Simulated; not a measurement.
# CH2ClI (chloroiodomethane): RPA@PBE/def2-SVPD (core potential)

Aim: the vertical ionisation energy of CH2ClI (chloroiodomethane) at RPA@PBE/def2-SVPD (core potential), from 2 runs. 

The calculation is run with an electronic-structure code.

71 further runs of the same task are left out: 3 that didn't finish, 68 set aside as unsound or not needed.

**What is known from experiment.**

Chloroiodomethane has been studied in the gas phase by photoionisation. Mass-analysed threshold ionisation in earlier work gave an adiabatic ionisation energy of 9.7506 ± 0.0006 eV [1]. The onset of the parent-ion yield, measured with synchrotron radiation on an effusive beam at 298 K, is 9.71 ± 0.01 eV [1]. The source regards the two as consistent [1], though they differ by 0.04 eV, more than the stated uncertainties. The electron is removed from the iodine nonbonding orbitals, leaving the cation in its ground state [1].

Photoionisation efficiency curves from the same beam experiment gave appearance energies for the fragment ions. Loss of iodine, forming CH₂Cl⁺, begins at 10.79 ± 0.01 eV, and loss of chlorine, forming CH₂I⁺, at 11.66 ± 0.03 eV [1]. The source attributes the former to direct breaking of the C–I bond [1]. Spin–orbit coupling in the free iodine atom lowers this threshold by roughly 0.3 eV relative to a calculation that omits it.

I⁺ appears at 13.15 ± 0.19 eV and ICl⁺ at 15.01 ± 0.02 eV [1]. Both lie above the adiabatic thresholds calculated for barrierless dissociation, ICl⁺ by much the more [1], and they are upper limits to the reaction energies.

For the electronic ground state, earlier experimental work gave a C–Cl length of 1.774 Å, a C–I length of 2.137 Å and a Cl–C–I angle of 112.5° [1].

Sources

[1] "VUV Photofragmentation of Chloroiodomethane: The Iso-CH2I–Cl and Iso-CH2Cl–I Radical Cation Formation" (2020, doi:10.1021/acs.jpca.0c05754)

The runs below aren't set against these values.

## 1. The system as given

CH2ClI has 5 atoms, charge 0, and is taken as a singlet. SMILES: `ClCI`. The coordinates come from a PBE0-D4/def2-TZVP relaxation.

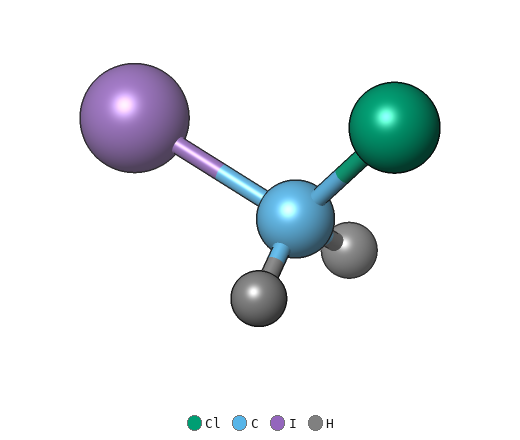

The structure, seen from a chosen angle (chlorine teal, carbon blue, iodine purple, hydrogen grey).

## 2. A single-point energy at RPA@PBE/def2-SVPD (core potential)

Contents of run.yaml:

```yaml
basis:
  gaussian: {orbitals: def2-SVPD}
crystal:
  periodic: [false, false, false]
  atoms:
    - {symbol: Cl, position_ang: [-1.482060, 0.193760, 0.868050]}
    - {symbol: C, position_ang: [-0.060630, 0.102140, -0.155090]}
    - {symbol: I, position_ang: [1.553870, -1.000400, 0.702870]}
    - {symbol: H, position_ang: [0.310770, 1.105040, -0.335830]}
    - {symbol: H, position_ang: [-0.321930, -0.400540, -1.080000]}
total_charge: 0
hamiltonian: {xc: {name: PBE}}
correlation: {method: rpa, frozen_orbitals: {C: 1, Cl: 5, H: 0, I: 4}}
accuracy: high
```

On the command line:

```sh
$ dft run run.yaml --threads 1 --pin off --max-ram 3480MiB --events-out events.jsonl --progress --plain --runs-dir runs
```

What it wrote:

```text
Warning: RAYON_NUM_THREADS=1 ignored (pool sized by the plan → 1); use --threads N
Functional definition: PBE
  name "PBE"
  parameter kappa = 0.804
  parameter beta = 0.06672455060314922
  exchange = pbe_x(kappa = kappa, mu = beta*pi^2/3)
  correlation = pbe_c(beta = beta)
2041 factors; integrals over basis functions are off by at most 4.1e-9 eV
mean field evaluation 1: about -21677.7358 eV, gradient 3.9e1 eV
mean field evaluation 2: about -21677.7326 eV, gradient 3.9e1 eV
mean field evaluation 4: about -21681.2864 eV, gradient 8.9e0 eV
mean field evaluation 8: about -21681.5146 eV, gradient 4.9e-1 eV
mean field evaluation 16: about -21681.5153 eV, gradient 1.1e-5 eV
mean field -21681.51530265 eV, -796.7809911133 hartree, gradient 2.5e-8 eV, S^2 0.000000; 0 other end points of the search recorded, 0 dependent functions left out
10 core orbitals not correlated: weight in the atoms' cores, before any rotation towards them, 1.000 or more for the frozen orbitals, at most 0.000 for the correlated occupied ones
reference -21632.45106059 eV, -794.9779134748 hartree; 15, 15 occupied and 73, 73 virtual orbitals, 2041 factors
Total energy: -21650.99041460 eV, -795.6592221681 hartree
```

Wall time 17 s (1 thread of Arm Neoverse V1, shared host); peak memory 0.43 GiB.

## 3. The doublet cation at the same level

Contents of job.yaml:

```yaml
crystal:
  periodic: [false, false, false]
  atoms:
    - symbol: Cl
      position_ang: [-1.482060, 0.193760, 0.868050]
    - symbol: C
      position_ang: [-0.060630, 0.102140, -0.155090]
    - symbol: I
      position_ang: [1.553870, -1.000400, 0.702870]
    - symbol: H
      position_ang: [0.310770, 1.105040, -0.335830]
    - symbol: H
      position_ang: [-0.321930, -0.400540, -1.080000]
basis:
  gaussian:
    orbitals: def2-SVPD
total_charge: 1
magnetization:
  spin_polarized: true
  initial_magnetization: 1
hamiltonian:
  xc: pbe
correlation:
  method: rpa
  frozen_orbitals: {C: 1, Cl: 5, H: 0, I: 4}
accuracy: high
```

On the command line:

```sh
$ dft run job.yaml --threads 1 --pin off --max-ram 3480MiB --events-out events.jsonl --progress --plain --runs-dir runs
```

What it wrote (excerpt; [...] marks lines left out):

```text
Warning: RAYON_NUM_THREADS=1 ignored (pool sized by the plan → 1); use --threads N
[... 2 set-up lines as earlier in the session ...]
[...]
2041 factors; integrals over basis functions are off by at most 4.1e-9 eV
[...]
mean field -21671.79525294 eV, -796.4237858752 hartree, gradient 1.4e-8 eV, S^2 0.751228; 10 other end points of the search recorded, 0 dependent functions left out
10 core orbitals not correlated: weight in the atoms' cores, before any rotation towards them, 1.000 or more for the frozen orbitals, at most 0.000 for the correlated occupied ones
reference -21622.42463344 eV, -794.6094490731 hartree; 15, 14 occupied and 73, 74 virtual orbitals, 2041 factors
Total energy: -21641.24361471 eV, -795.3010338789 hartree
```

Run time: 1.8 min. Hardware: 1 thread of Arm Neoverse V1, shared host; peak memory 0.72 GiB.

## 4. Outcome

At RPA@PBE/def2-SVPD (core potential), 10 core orbitals frozen:

| quantity | value |
| --- | --- |
| singlet CH2ClI: total energy | -795.65922 Eh |
| singlet CH2ClI: RPA correlation energy (valence) | -681.3 mEh |
| doublet cation: total energy | -795.30103 Eh |
| doublet cation: RPA correlation energy (valence) | -691.6 mEh |
| doublet cation: ⟨S²⟩ of the reference determinant | 0.751 |
| vertical ionisation energy (to the doublet cation) | 9.747 eV |

Removing an electron at fixed nuclei costs 9.75 eV (940 kJ/mol).
